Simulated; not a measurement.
# Al2O: one candidate of a structure search

Where does this trial cell of Al2O go when cell and atoms are let free?

Program: an electronic-structure code. Level of theory: DFT PBE, scalar-relativistic, plane waves, PAW. These are calculated values, not measurements.

2 further runs of the same task are left out: 1 that didn't finish, 1 set aside as unsound or not needed.

**1. Starting point**

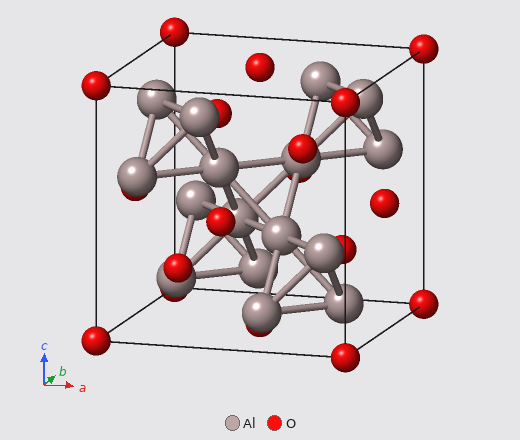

Start, viewed slightly off an axis; aluminium light grey, oxygen red. Atoms on the faces are drawn again on the opposite ones. The cell drawn here is the conventional one.

As a file:

```cif
data_structure
_symmetry_space_group_name_H-M 'Fd-3m:1'
_symmetry_Int_Tables_number 227
_cell_length_a 6.9956
_cell_length_b 6.9956
_cell_length_c 6.9956
_cell_angle_alpha 90.000
_cell_angle_beta 90.000
_cell_angle_gamma 90.000
_cell_volume 342.36
loop_
_atom_site_label
_atom_site_type_symbol
_atom_site_symmetry_multiplicity
_atom_site_Wyckoff_symbol
_atom_site_fract_x
_atom_site_fract_y
_atom_site_fract_z
_atom_site_occupancy
Al1 Al 16 c 0.87500 0.87500 0.12500 1
O1 O 8 b 0.25000 0.75000 0.25000 1
```

Recipe of the guess: species swapped into a database cell of NbFe2 (Fd-3m, No. 227), with O on the Nb sites and Al on the Fe sites. Its size is a rough estimate.

**2. A first look at the guess**

Input file input.yaml:

```yaml
crystal:
  lattice:
    - [0.0, 3.4978137, 3.4978137]
    - [3.4978137, 0.0, 3.4978137]
    - [3.4978137, 3.4978137, 0.0]
  atoms:
    - { symbol: Al, position: [0.625, 0.625, 0.125] }
    - { symbol: Al, position: [0.625, 0.125, 0.625] }
    - { symbol: Al, position: [0.125, 0.625, 0.625] }
    - { symbol: Al, position: [0.625, 0.625, 0.625] }
    - { symbol: O, position: [0.25, 0.25, 0.25] }
    - { symbol: O, position: [0.0, 0.0, 0.0] }
basis:
  ecutwfc: 420
kpoints:
  mp_grid: { grid: [4, 4, 4] }
hamiltonian:
  xc: pbe
scf:
  occupations: { method: gaussian, width: 0.1 }
  lower_state_search: "off"
output:
  forces: true
  stress: true
  eigenvalues: true
```

Launch:

```
> dft run input.yaml --threads 1 --pin off --max-ram 2560MiB --backend cpu --events-out ev --progress --plain --runs-dir out
```

Output, cut to the lines that bear on the results:

```text
[...]
SCF converged after 6 iterations
Free energy (F): -3276.149874 eV
[...]
E sigma→0 (E₀):  -3276.138986 eV
Entropy (-TS):   -0.021777 eV (-3.630 meV/atom)
Fermi energy:    6.325969 eV
[...]
--- Forces (eV/Å), atoms counted from 1 ---
  atom   1  Al     0.00000000    -0.00000000    -0.00000000
  atom   2  Al     0.00000000    -0.00000000     0.00000000
  atom   3  Al     0.00000000    -0.00000000    -0.00000000
  atom   4  Al     0.00000000    -0.00000000     0.00000000
  atom   5  O     -0.00000000     0.00000000    -0.00000000
  atom   6  O     -0.00000000     0.00000000     0.00000000
[...]
--- Stress (GPa, compression-positive) ---
        9.531253       0.000000       0.000000
        0.000000       9.531253      -0.000000
       -0.000000      -0.000000       9.531253
  P = ⅓ Tr σ = 9.5313 GPa (95.313 kbar)
--- Band table (eV; the first three rows and the last of 8) ---
  k-point 0: bands = ["-10.5833", "-9.7759", "-2.9693", "1.7201", "3.1543", "3.1543", "3.1543", "3.4863", "3.4863", "3.4863", "5.7573", "5.7573", "5.7573", "7.9029", "7.9029", "7.9029", "8.0685", "8.0685"]
[...]
```

It took 1.1 s on 1 thread of Arm Neoverse V1, shared host; peak memory 0.29 GiB.

Read-out: pressure 9.5 GPa, largest force 0.00 eV/Å, gap on this mesh none (metal). A cheap, loose relaxation comes first.

**3. Spin check on a coarse mesh**

Edit input.yaml of step 2 so:

```diff
@@ -10,4 +10,4 @@
     - { symbol: Al, position: [0.625, 0.625, 0.625] }
-    - { symbol: O, position: [0.25, 0.25, 0.25] }
-    - { symbol: O, position: [0.0, 0.0, 0.0] }
+    - { symbol: O, position: [0.25, 0.25, 0.25], spin: 1.0 }
+    - { symbol: O, position: [0.0, 0.0, 0.0], spin: 1.0 }
 basis:
@@ -25 +25,4 @@
   eigenvalues: true
+  populations: true
+magnetization:
+  spin_polarized: true
```

Launch:

```
> dft run input.yaml --threads 1 --pin off --max-ram 2560MiB --backend cpu --events-out ev --progress --plain --runs-dir out
```

Output, cut to the lines that bear on the results:

```text
[...]
SCF converged after 18 iterations
Magnetization: -0.0000 μB (12.0000 up, 12.0000 down)
Absolute magnetization: 0.0000 μB (∫|ρ↑−ρ↓|, with the PAW one-centre terms)
Spin contamination: 0.0000 ħ² per cell (⟨S²⟩ above its minimum at these occupations)
[...]
--- Löwdin populations: 6 sites ---
  site symbol       q [e]    m [muB]
     0     Al      2.6001    -0.0000
     1     Al      2.6001    -0.0000
     2     Al      2.6001    -0.0000
     3     Al      2.6001    -0.0000
     4      O      6.5989    -0.0000
     5      O      6.5989    -0.0000
  spilling = 0.016748 (of n_electrons = 24.000000)
```

Wall time 4.5 s (1 thread of Arm Neoverse V1, shared host); peak memory 0.31 GiB.

Per atom:

```tsv
atom	Löwdin electrons
Al1	2.60
Al2	2.60
Al3	2.60
Al4	2.60
O5	6.60
O6	6.60
```

The Löwdin counts miss 0.40 of the 24 electrons, which the atomic orbitals do not span, so they are no charges.

The same cell is solved with trial moments on O. The largest site moment that stays is 0.00 μB and the cell's total 0.00 μB. The workflow keeps spin only above 0.25 μB on a site, so the next run goes without spin.

(Continued in part 2 of 3.)
